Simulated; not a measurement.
# Al2P (doublet): PBE, r2SCAN, PBE0, B3LYP, r2SCANh, BHLYP over vertical spin and charge gaps and displaced geometries, cc-pVDZ, part 3 of 3

Gaussian basis; cc-pVDZ, all electrons in the functionals. Earlier steps stand in the parts before.

### 22 B3LYP, charge 1, singlet

Input file in.yaml:

```yaml
crystal:
  periodic: [false, false, false]
  atoms:
    - {symbol: Al, position_ang: [0.000000, 0.000000, 2.199700]}
    - {symbol: P, position_ang: [0.000000, 0.000000, 0.000000]}
    - {symbol: Al, position_ang: [0.000000, 0.000000, -2.199700]}
basis:
  gaussian: {orbitals: cc-pVDZ}
total_charge: 1
magnetization: {spin_polarized: true, initial_magnetization: 0}
hamiltonian: {xc: {name: B3LYP}}
```

On the command line:

```
> dft run in.yaml --threads 1 --pin off --events-out ev --progress --plain --max-ram 2393MiB
```

The log of the run, shortened:

```text
Functional definition: B3LYP
  name "B3LYP"
  cite "Stephens, Devlin, Chabalowski & Frisch, J. Phys. Chem. 98, 11623 (1994) doi:10.1021/j100096a001"
  cite "Becke, Phys. Rev. A 38, 3098 (1988) doi:10.1103/PhysRevA.38.3098"
  cite "Lee, Yang & Parr, Phys. Rev. B 37, 785 (1988) doi:10.1103/PhysRevB.37.785"
  cite "Vosko, Wilk & Nusair, Can. J. Phys. 58, 1200 (1980) doi:10.1139/p80-159"
[...]
556 factors; integrals over basis functions are off by at most 7.0e-4 eV
[...]
mean field -22474.94141767 eV, -825.9388630368 hartree, gradient 1.6e-6 eV, S^2 0.747925; 18 other end points of the search recorded, 0 dependent functions left out
reference -22474.94163271 eV, -825.9388709396 hartree; 20, 20 occupied and 34, 34 virtual orbitals, 556 factors
Total energy: -22474.94163271 eV, -825.9388709396 hartree
```

Run time: 28 s. Hardware: 1 thread of Arm Neoverse V1, shared host.

From the report: ⟨S²⟩ of the determinant 0.748 (pure singlet: 0.00). The determinant of B3LYP (⟨S²⟩ 0.75) is far from a pure spin state, so its energy mixes those of several spin states; that is harmless only where they are near-degenerate.

From charge 0, doublet: +7.730 eV.

### 23 B3LYP, charge 1, triplet

in.yaml, as its differences from that of step 22:

```diff
@@ -9,3 +9,3 @@
 total_charge: 1
-magnetization: {spin_polarized: true, initial_magnetization: 0}
+magnetization: {spin_polarized: true, initial_magnetization: 2}
 hamiltonian: {xc: {name: B3LYP}}
```

Launched as before.

The log of the run, shortened:

```text
Functional definition: B3LYP
  name "B3LYP"
  cite "Stephens, Devlin, Chabalowski & Frisch, J. Phys. Chem. 98, 11623 (1994) doi:10.1021/j100096a001"
  cite "Becke, Phys. Rev. A 38, 3098 (1988) doi:10.1103/PhysRevA.38.3098"
  cite "Lee, Yang & Parr, Phys. Rev. B 37, 785 (1988) doi:10.1103/PhysRevB.37.785"
  cite "Vosko, Wilk & Nusair, Can. J. Phys. 58, 1200 (1980) doi:10.1139/p80-159"
[...]
556 factors; integrals over basis functions are off by at most 7.0e-4 eV
[...]
mean field -22474.97282977 eV, -825.9400174105 hartree, gradient 2.1e-5 eV, S^2 2.008720; 6 other end points of the search recorded, 0 dependent functions left out
reference -22474.97304615 eV, -825.9400253623 hartree; 21, 19 occupied and 33, 35 virtual orbitals, 556 factors
Total energy: -22474.97304615 eV, -825.9400253623 hartree
```

It took 7 s on 1 thread of Arm Neoverse V1, shared host.

From the report: ⟨S²⟩ of the determinant 2.009 (pure triplet: 2.00).

From charge 0, doublet: +7.698 eV.

### 24 B3LYP, displaced geometry v1

Input file in.yaml:

```yaml
crystal:
  periodic: [false, false, false]
  atoms:
    - {symbol: Al, position_ang: [-0.015433, -0.009008, 2.221340]}
    - {symbol: P, position_ang: [-0.016266, -0.025151, 0.010487]}
    - {symbol: Al, position_ang: [0.031698, 0.034159, -2.231827]}
basis:
  gaussian: {orbitals: cc-pVDZ}
magnetization: {spin_polarized: true, initial_magnetization: 1}
hamiltonian: {xc: {name: B3LYP}}
```

Same command.

The log of the run, shortened:

```text
Functional definition: B3LYP
  name "B3LYP"
  cite "Stephens, Devlin, Chabalowski & Frisch, J. Phys. Chem. 98, 11623 (1994) doi:10.1021/j100096a001"
  cite "Becke, Phys. Rev. A 38, 3098 (1988) doi:10.1103/PhysRevA.38.3098"
  cite "Lee, Yang & Parr, Phys. Rev. B 37, 785 (1988) doi:10.1103/PhysRevB.37.785"
  cite "Vosko, Wilk & Nusair, Can. J. Phys. 58, 1200 (1980) doi:10.1139/p80-159"
[...]
556 factors; integrals over basis functions are off by at most 7.0e-4 eV
[...]
mean field -22482.68057325 eV, -826.2232717588 hartree, gradient 1.6e-5 eV, S^2 0.759517; 8 other end points of the search recorded, 0 dependent functions left out
reference -22482.68077278 eV, -826.2232790912 hartree; 21, 20 occupied and 33, 34 virtual orbitals, 556 factors
Total energy: -22482.68077278 eV, -826.2232790912 hartree
```

Wall time 12 s (1 thread of Arm Neoverse V1, shared host).

From the report: ⟨S²⟩ of the determinant 0.760 (pure doublet: 0.75).

From charge 0, doublet: -0.009 eV.

### 25 B3LYP, displaced geometry v2

Input file in.yaml:

```yaml
crystal:
  periodic: [false, false, false]
  atoms:
    - {symbol: Al, position_ang: [0.084376, 0.005225, 2.194698]}
    - {symbol: P, position_ang: [-0.080498, 0.013599, 0.006591]}
    - {symbol: Al, position_ang: [-0.003878, -0.018825, -2.201289]}
basis:
  gaussian: {orbitals: cc-pVDZ}
magnetization: {spin_polarized: true, initial_magnetization: 1}
hamiltonian: {xc: {name: B3LYP}}
```

Same command.

The log of the run, shortened:

```text
Functional definition: B3LYP
  name "B3LYP"
  cite "Stephens, Devlin, Chabalowski & Frisch, J. Phys. Chem. 98, 11623 (1994) doi:10.1021/j100096a001"
  cite "Becke, Phys. Rev. A 38, 3098 (1988) doi:10.1103/PhysRevA.38.3098"
  cite "Lee, Yang & Parr, Phys. Rev. B 37, 785 (1988) doi:10.1103/PhysRevB.37.785"
  cite "Vosko, Wilk & Nusair, Can. J. Phys. 58, 1200 (1980) doi:10.1139/p80-159"
[...]
556 factors; integrals over basis functions are off by at most 7.0e-4 eV
[...]
mean field -22482.67434031 eV, -826.2230427024 hartree, gradient 1.9e-5 eV, S^2 0.759327; 8 other end points of the search recorded, 0 dependent functions left out
reference -22482.67453912 eV, -826.2230500085 hartree; 21, 20 occupied and 33, 34 virtual orbitals, 556 factors
Total energy: -22482.67453912 eV, -826.2230500085 hartree
```

Wall time 11 s (1 thread of Arm Neoverse V1, shared host).

From the report: ⟨S²⟩ of the determinant 0.759 (pure doublet: 0.75).

From charge 0, doublet: -0.003 eV.

### 26 r2SCANh, charge 0, doublet

Input file in.yaml:

```yaml
crystal:
  periodic: [false, false, false]
  atoms:
    - {symbol: Al, position_ang: [0.000000, 0.000000, 2.199700]}
    - {symbol: P, position_ang: [0.000000, 0.000000, 0.000000]}
    - {symbol: Al, position_ang: [0.000000, 0.000000, -2.199700]}
basis:
  gaussian: {orbitals: cc-pVDZ}
magnetization: {spin_polarized: true, initial_magnetization: 1}
hamiltonian: {xc: {name: r2SCANh}}
```

Launched as before.

The log of the run, shortened:

```text
Functional definition: r2SCANh
  name "r2SCANh"
  cite "Bursch, Neugebauer, Ehlert & Grimme, J. Chem. Phys. 156, 134105 (2022) doi:10.1063/5.0086040"
  cite "Furness, Kaplan, Ning, Perdew & Sun, J. Phys. Chem. Lett. 11, 8208 (2020) doi:10.1021/acs.jpclett.0c02405"
  cite "Furness, Kaplan, Ning, Perdew & Sun, J. Phys. Chem. Lett. 11, 9248 (2020) doi:10.1021/acs.jpclett.0c03077"
  parent r2scan
[...]
556 factors; integrals over basis functions are off by at most 7.0e-4 eV
[...]
mean field -22478.72946221 eV, -826.0780711063 hartree, gradient 2.4e-5 eV, S^2 0.767541; 5 other end points of the search recorded, 0 dependent functions left out
reference -22478.72947545 eV, -826.0780715926 hartree; 21, 20 occupied and 33, 34 virtual orbitals, 556 factors
Total energy: -22478.72947545 eV, -826.0780715926 hartree
```

Wall time 15 s (1 thread of Arm Neoverse V1, shared host).

From the report: ⟨S²⟩ of the determinant 0.768 (pure doublet: 0.75).

### 27 r2SCANh, charge 0, quartet

in.yaml, as its differences from that of step 26:

```diff
@@ -8,3 +8,3 @@
   gaussian: {orbitals: cc-pVDZ}
-magnetization: {spin_polarized: true, initial_magnetization: 1}
+magnetization: {spin_polarized: true, initial_magnetization: 3}
 hamiltonian: {xc: {name: r2SCANh}}
```

Launched as before.

The log of the run, shortened:

```text
Functional definition: r2SCANh
  name "r2SCANh"
  cite "Bursch, Neugebauer, Ehlert & Grimme, J. Chem. Phys. 156, 134105 (2022) doi:10.1063/5.0086040"
  cite "Furness, Kaplan, Ning, Perdew & Sun, J. Phys. Chem. Lett. 11, 8208 (2020) doi:10.1021/acs.jpclett.0c02405"
  cite "Furness, Kaplan, Ning, Perdew & Sun, J. Phys. Chem. Lett. 11, 9248 (2020) doi:10.1021/acs.jpclett.0c03077"
  parent r2scan
[...]
556 factors; integrals over basis functions are off by at most 7.0e-4 eV
[...]
mean field -22476.59140953 eV, -825.9994991194 hartree, gradient 2.8e-6 eV, S^2 3.762530; 16 other end points of the search recorded, 0 dependent functions left out
reference -22476.59142263 eV, -825.9994996008 hartree; 22, 19 occupied and 32, 35 virtual orbitals, 556 factors
Total energy: -22476.59142263 eV, -825.9994996008 hartree
```

Run time: 67 s. Hardware: 1 thread of Arm Neoverse V1, shared host.

From the report: ⟨S²⟩ of the determinant 3.763 (pure quartet: 3.75).

From charge 0, doublet: +2.138 eV.

### 28 BHLYP, charge 0, doublet

in.yaml, as its differences from that of step 27:

```diff
@@ -8,3 +8,3 @@
   gaussian: {orbitals: cc-pVDZ}
-magnetization: {spin_polarized: true, initial_magnetization: 3}
-hamiltonian: {xc: {name: r2SCANh}}
+magnetization: {spin_polarized: true, initial_magnetization: 1}
+hamiltonian: {xc: {name: BHLYP}}
```

Same command.

The log of the run, shortened:

```text
Functional definition: BHLYP
  name "BHLYP"
  cite "Becke, J. Chem. Phys. 98, 1372 (1993) doi:10.1063/1.464304"
  cite "Becke, Phys. Rev. A 38, 3098 (1988) doi:10.1103/PhysRevA.38.3098"
  cite "Lee, Yang & Parr, Phys. Rev. B 37, 785 (1988) doi:10.1103/PhysRevB.37.785"
[...]
556 factors; integrals over basis functions are off by at most 7.0e-4 eV
[...]
mean field -22480.99904632 eV, -826.1614767839 hartree, gradient 1.7e-6 eV, S^2 0.770765; 3 other end points of the search recorded, 0 dependent functions left out
reference -22480.99918105 eV, -826.1614817350 hartree; 21, 20 occupied and 33, 34 virtual orbitals, 556 factors
Total energy: -22480.99918105 eV, -826.1614817350 hartree
```

Run time: 5.5 s. Hardware: 1 thread of Arm Neoverse V1, shared host.

From the report: ⟨S²⟩ of the determinant 0.771 (pure doublet: 0.75).

### 29 BHLYP, displaced geometry v2

Input file in.yaml:

```yaml
crystal:
  periodic: [false, false, false]
  atoms:
    - {symbol: Al, position_ang: [0.084376, 0.005225, 2.194698]}
    - {symbol: P, position_ang: [-0.080498, 0.013599, 0.006591]}
    - {symbol: Al, position_ang: [-0.003878, -0.018825, -2.201289]}
basis:
  gaussian: {orbitals: cc-pVDZ}
magnetization: {spin_polarized: true, initial_magnetization: 1}
hamiltonian: {xc: {name: BHLYP}}
```

The command is unchanged.

The log of the run, shortened:

```text
Functional definition: BHLYP
  name "BHLYP"
  cite "Becke, J. Chem. Phys. 98, 1372 (1993) doi:10.1063/1.464304"
  cite "Becke, Phys. Rev. A 38, 3098 (1988) doi:10.1103/PhysRevA.38.3098"
  cite "Lee, Yang & Parr, Phys. Rev. B 37, 785 (1988) doi:10.1103/PhysRevB.37.785"
[...]
556 factors; integrals over basis functions are off by at most 7.0e-4 eV
[...]
mean field -22481.00229453 eV, -826.1615961532 hartree, gradient 7.6e-6 eV, S^2 0.770965; 6 other end points of the search recorded, 0 dependent functions left out
reference -22481.00242913 eV, -826.1616010999 hartree; 21, 20 occupied and 33, 34 virtual orbitals, 556 factors
Total energy: -22481.00242913 eV, -826.1616010999 hartree
```

It took 7.5 s on 1 thread of Arm Neoverse V1, shared host.

From the report: ⟨S²⟩ of the determinant 0.771 (pure doublet: 0.75).

From charge 0, doublet: -0.003 eV.

### 30 The comparison

No level is safe as a reference over these points; UCCSD(T) serves as a yardstick only. It and the other wave-function rows come from earlier runs at the same points. Energies in eV, counted from charge 0, doublet; blanks weren't run or aren't comparable.

```csv
level,doublet to quartet,ionisation to the singlet cation,ionisation to the triplet cation,displacement v1,displacement v2
UCCSD(T),2.202,7.457,7.600,-0.018,-0.004
PBE,2.211,7.677,7.840,-0.012,-0.003
r2SCAN,2.139,7.759,7.862,-0.002,-0.003
PBE0,2.191,7.779,7.736,-0.002,-0.003
B3LYP,2.286,7.730,7.698,-0.009,-0.003
r2SCANh,2.138,,,,
BHLYP,,,,,-0.003
RMP2,2.324,7.516,7.667,0.164,0.005
UMP2,2.298,7.395,7.634,0.003,0.001
RCCSD,2.173,7.568,7.427,0.006,-0.004
RCCSD(T),2.206,7.462,7.602,-0.015,-0.004
RCCSDT(Q),2.152,7.442,7.623,-0.019,-0.004
UCCSDT(Q),2.161,7.452,7.630,-0.021,-0.004
```

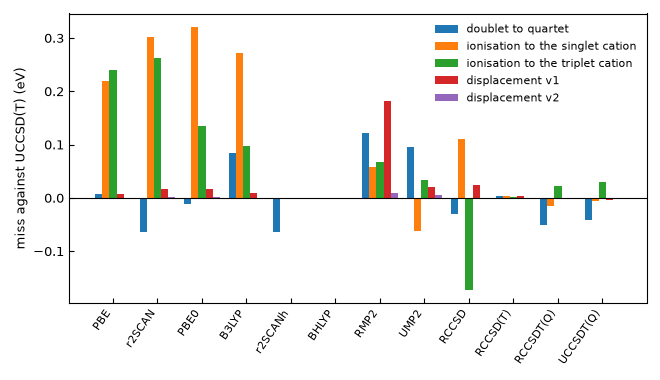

Misses of the gaps against UCCSD(T).

Largest miss and mean time a point (UCCSD(T) took 50 s a point; shared hosts):

```csv
level,largest miss (eV),where,time a point
PBE,+0.240,ionisation to the triplet cation,9.2 s
r2SCAN,+0.302,ionisation to the singlet cation,37 s
PBE0,+0.321,ionisation to the singlet cation,12 s
B3LYP,+0.272,ionisation to the singlet cation,13 s
r2SCANh,-0.064,doublet to quartet,41 s
BHLYP,+0.001,displacement v2,6.5 s
RMP2,+0.183,displacement v1,
UMP2,+0.095,doublet to quartet,
RCCSD,-0.173,ionisation to the triplet cation,
RCCSD(T),+0.004,ionisation to the singlet cation,21 s
RCCSDT(Q),-0.051,doublet to quartet,63 s
UCCSDT(Q),-0.041,doublet to quartet,1.7 min
```

### 31 What came out

What follows sums up all 3 parts.

| quantity | value |
| --- | --- |
| doublet to quartet, UCCSD(T) | 2.202 eV |
| ionisation to the singlet cation, UCCSD(T) | 7.457 eV |
| ionisation to the triplet cation, UCCSD(T) | 7.600 eV |
| displacement v1, UCCSD(T) | -0.018 eV |
| displacement v2, UCCSD(T) | -0.004 eV |
| largest miss, PBE | +0.240 eV (ionisation to the triplet cation) |
| largest miss, r2SCAN | +0.302 eV (ionisation to the singlet cation) |
| largest miss, PBE0 | +0.321 eV (ionisation to the singlet cation) |
| largest miss, B3LYP | +0.272 eV (ionisation to the singlet cation) |
| largest miss, r2SCANh | -0.064 eV (doublet to quartet) |
| largest miss, BHLYP | +0.001 eV (displacement v2) |
| largest miss, RCCSD(T) | +0.004 eV (ionisation to the singlet cation) |

What this shows: Misses are known at 5 of 5 points at best, and only functionals with that many are ranked. Of the functionals, PBE keep the smallest largest miss at the points compared (at most 0.240 eV) and PBE0 strays most (0.321 eV, at ionisation to the singlet cation). PBE, r2SCAN, PBE0, B3LYP clearly break the spin symmetry at some points (⟨S²⟩ up to 1.03 above the pure value), so energy there is bought with a mixed spin. Functionals and the yardstick converge differently with the basis, so part of each miss in cc-pVDZ is the basis. The yardstick itself may be off where one determinant is a poor start. The program flags that the yardstick's amplitudes may have other solutions at some points.
